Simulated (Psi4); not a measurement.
**CsF (SMILES [F][Cs]): a chain of runs**

Aim: a geometry optimisation (PBE-D3(BJ)/def2-TZVP), then vibrational wavenumbers of CsF. The job is set up through an ASE script.

The results are computed with Psi4 1.11.

**Experimental background.**

From Huber and Herzberg, Constants of Diatomic Molecules, for the gas: bond length 2.34535 Å.

How close the calculation comes is told below.

**1. The molecule**

The species is CsF (2 atoms), meant as a singlet with charge 0. SMILES: `[F][Cs]`. The bond length is the measured one. The run starts from this shape.

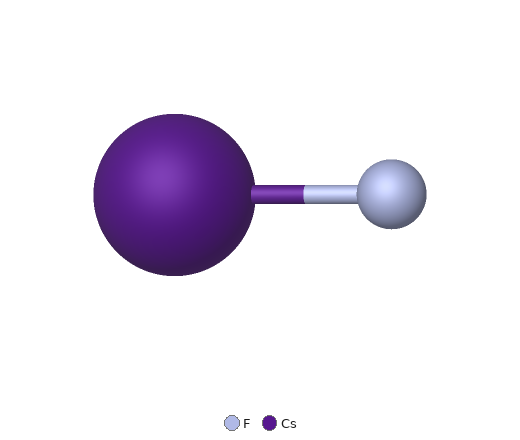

The structure, seen from a chosen angle (fluorine light blue, caesium purple).

**2. A structure relaxation at PBE-D3(BJ)/def2-TZVP (density fitting, core potential) (run 1)**

csf.xyz

```xyz
2
CsF
F      0.000000     0.000000     0.000000
Cs     0.000000     0.000000     2.345351
```

run.py

```python
import numpy as np
from ase.calculators.psi4 import Psi4
from ase.io import read
from ase.optimize import LBFGS

a = read('csf.xyz')
calc = Psi4(atoms=a, method='pbe-d3bj2b', basis='def2-TZVP', memory='1600MB', num_threads=1, charge=0, multiplicity=1, label='csf')
a.calc = calc

opt = LBFGS(a)
done = opt.run(fmax=0.05, steps=40)
print('converged:', done)
for s, p in zip(a.symbols, a.positions):
    print(f'{s:2s} {p[0]:12.6f} {p[1]:12.6f} {p[2]:12.6f}')
```

Run with:

```bash
$ python run.py
```

csf.dat:

```text
[...]
    !!!  WARNING: ECP capability is in beta. Please check occupations closely.  !!!
[...]
  Running in c1 symmetry.
[...]
  Nuclear repulsion =   17.967407413351637
[...]
  Multiplicity = 1
[...]
  Nalpha       = 9
  Nbeta        = 9
[...]
    Number of basis functions: 60
[...]
   @DF-RKS iter   1:  -119.82350078016944   -4.75212e-01   1.17565e-02 DIIS/ADIIS
[...]
   @DF-RKS iter  11:  -120.01028077807878   -1.71951e-12   3.79796e-10 DIIS
[...]
    Orbital Energies [Eh]
    ---------------------
    Doubly Occupied:
       1A    -24.052127     2A     -0.959896     3A     -0.853670
       4A     -0.469056     5A     -0.469056     6A     -0.453898
       7A     -0.179732     8A     -0.179732     9A     -0.173970
[...]
  @DF-RKS Final Energy:  -120.01028077807878
   => Energetics <=
    Nuclear Repulsion Energy =             17.9674074133516370
    One-Electron Energy =                -210.6595809877219381
    Two-Electron Energy =                  86.3377367538573424
    DFT Exchange-Correlation Energy =     -13.6555078388108093
    Empirical Dispersion Energy =          -0.0003361187550017
    VV10 Nonlocal Energy =                  0.0000000000000000
    Total Energy =                       -120.0102807780787799
[...]
 Multipole Moments:
 ------------------------------------------------------------------------------------
     Multipole            Electronic (a.u.)      Nuclear  (a.u.)        Total (a.u.)
 ------------------------------------------------------------------------------------
 L = 1.  Multiply by 2.5417464519 to convert [e a0] to [Debye]
 Dipole X            :          0.0000000           -0.0000000            0.0000000
 Dipole Y            :         -0.0000000           -0.0000000           -0.0000000
 Dipole Z            :         33.3734246          -30.4245327            2.9488919
 Magnitude           :                                                    2.9488919
[...]
  -Total Gradient:
     Atom            X                  Y                   Z
    ------   -----------------  -----------------  -----------------
       1       -0.000000000052     0.000000000019     0.000334106220
       2        0.000000000052    -0.000000000019    -0.000564770166
[...]
```

The script printed:

```text
Step     Time          Energy          fmax
LBFGS:    0 hh:mm:ss    -3265.638725        0.370736
LBFGS:    1 hh:mm:ss    -3265.641993        0.277325
LBFGS:    2 hh:mm:ss    -3265.646077        0.029042
converged: True
F     -0.000000    -0.000000    -0.019594
Cs     0.000000     0.000000     2.366023
```

It took 7.8 s on 1 thread of Intel Xeon Platinum 8488C (Sapphire Rapids), shared host; peak memory 0.35 GiB.

The path in brief:

```
step  energy from the first frame kept (eV)  largest force (eV/Å)
   0                                 0.0000                0.3707
   1                                -0.0033                0.2773
   2                                -0.0074                0.0290
```

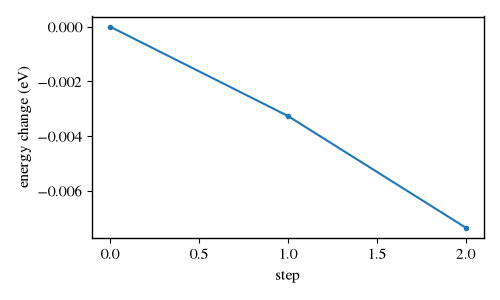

Energy along the run.

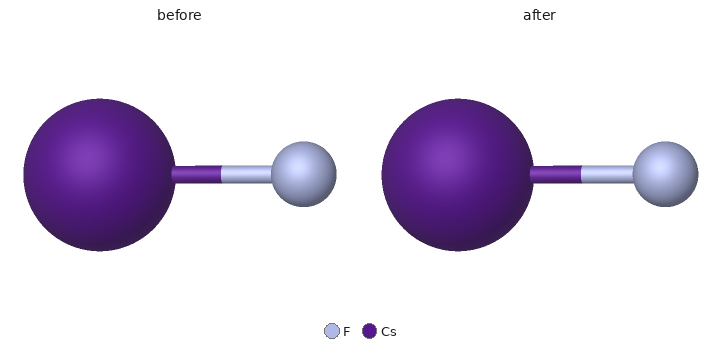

Before and after, at one scale.

After the run. Bond lengths: F1–Cs2 2.386 Å.

**3. The harmonic vibrations at PBE-D3(BJ)/def2-TZVP (density fitting, core potential) (run 2)**

run_ase.py

```python
import numpy as np
from ase.calculators.psi4 import Psi4
from ase import Atoms
from ase.vibrations import Vibrations

atoms = Atoms(['F', 'Cs'], positions=[
    [0.000000, 0.000000, -0.035230],
    [0.000000, 0.000000, 2.350387],
])
calc = Psi4(atoms=atoms, method='pbe-d3bj2b', basis='def2-TZVP', memory='1600MB', num_threads=1, charge=0, multiplicity=1, label='psi4-calc')
atoms.calc = calc

vib = Vibrations(atoms, delta=0.01)
vib.run()
vib.summary()
```

Run with:

```bash
$ python run_ase.py
```

psi4-calc.dat:

```text
[...]
    !!!  WARNING: ECP capability is in beta. Please check occupations closely.  !!!
[...]
  Running in c1 symmetry.
[...]
  Nuclear repulsion =   17.892406868155476
[...]
  Multiplicity = 1
[...]
  Nalpha       = 9
  Nbeta        = 9
[...]
    Number of basis functions: 60
[...]
   @DF-RKS iter   1:  -119.82359854010903   -4.76594e-01   1.17499e-02 DIIS/ADIIS
[...]
   @DF-RKS iter  11:  -120.01027133311641   -1.91847e-12   3.68734e-10 DIIS
[...]
    Orbital Energies [Eh]
    ---------------------
    Doubly Occupied:
       1A    -24.051234     2A     -0.960403     3A     -0.852544
       4A     -0.469722     5A     -0.469722     6A     -0.454488
       7A     -0.178581     8A     -0.178581     9A     -0.173343
[...]
  @DF-RKS Final Energy:  -120.01027133311641
   => Energetics <=
    Nuclear Repulsion Energy =             17.8924068681554758
    One-Electron Energy =                -210.5154351254710718
    Two-Electron Energy =                  86.2672857567370670
    DFT Exchange-Correlation Energy =     -13.6541928701629107
    Empirical Dispersion Energy =          -0.0003359623749761
    VV10 Nonlocal Energy =                  0.0000000000000000
    Total Energy =                       -120.0102713331164068
[...]
 Multipole Moments:
 ------------------------------------------------------------------------------------
     Multipole            Electronic (a.u.)      Nuclear  (a.u.)        Total (a.u.)
 ------------------------------------------------------------------------------------
 L = 1.  Multiply by 2.5417464519 to convert [e a0] to [Debye]
 Dipole X            :         -0.0000000            0.0000000           -0.0000000
 Dipole Y            :         -0.0000000            0.0000000           -0.0000000
 Dipole Z            :         33.5266989          -30.5520648            2.9746341
 Magnitude           :                                                    2.9746341
[...]
  -Total Gradient:
     Atom            X                  Y                   Z
    ------   -----------------  -----------------  -----------------
       1        0.000000000034     0.000000000019    -0.001108111664
       2       -0.000000000034    -0.000000000019     0.000924390183
[...]
```

Standard output:

```text
---------------------
  #    meV     cm^-1
---------------------
  0    1.4i     11.3i
  1    1.4i     11.3i
  2    0.2i      1.7i
  3    0.1       1.2
  4    0.1       1.2
  5   43.8     353.2
---------------------
Zero-point energy: 0.022 eV
```

Run time: 25 s. Hardware: 1 thread of Intel Xeon Platinum 8488C (Sapphire Rapids), shared host; peak memory 0.44 GiB.

**4. Outcome**

| quantity | value |
| --- | --- |
| run 1, PBE-D3(BJ)/def2-TZVP: total energy at the end | -120.01028 Eh |
| run 1, PBE-D3(BJ)/def2-TZVP: dipole moment | 7.50 D |
| run 1, PBE-D3(BJ)/def2-TZVP: HOMO energy | -4.73 eV |
| run 1, PBE-D3(BJ)/def2-TZVP: LUMO energy | -1.30 eV |
| run 1, PBE-D3(BJ)/def2-TZVP: HOMO–LUMO gap | 3.44 eV |
| run 1, PBE-D3(BJ)/def2-TZVP: bond length | 2.386 Å |
| run 1, PBE-D3(BJ)/def2-TZVP: dispersion energy | -0.88 kJ/mol |

The optimisation (run 1, PBE-D3(BJ)/def2-TZVP) took 2 steps and changed the energy by -0.007 eV. The measured bond length is 2.345 Å (Huber and Herzberg, Constants of Diatomic Molecules); the computed value is 0.040 Å (1.7 %) too high.
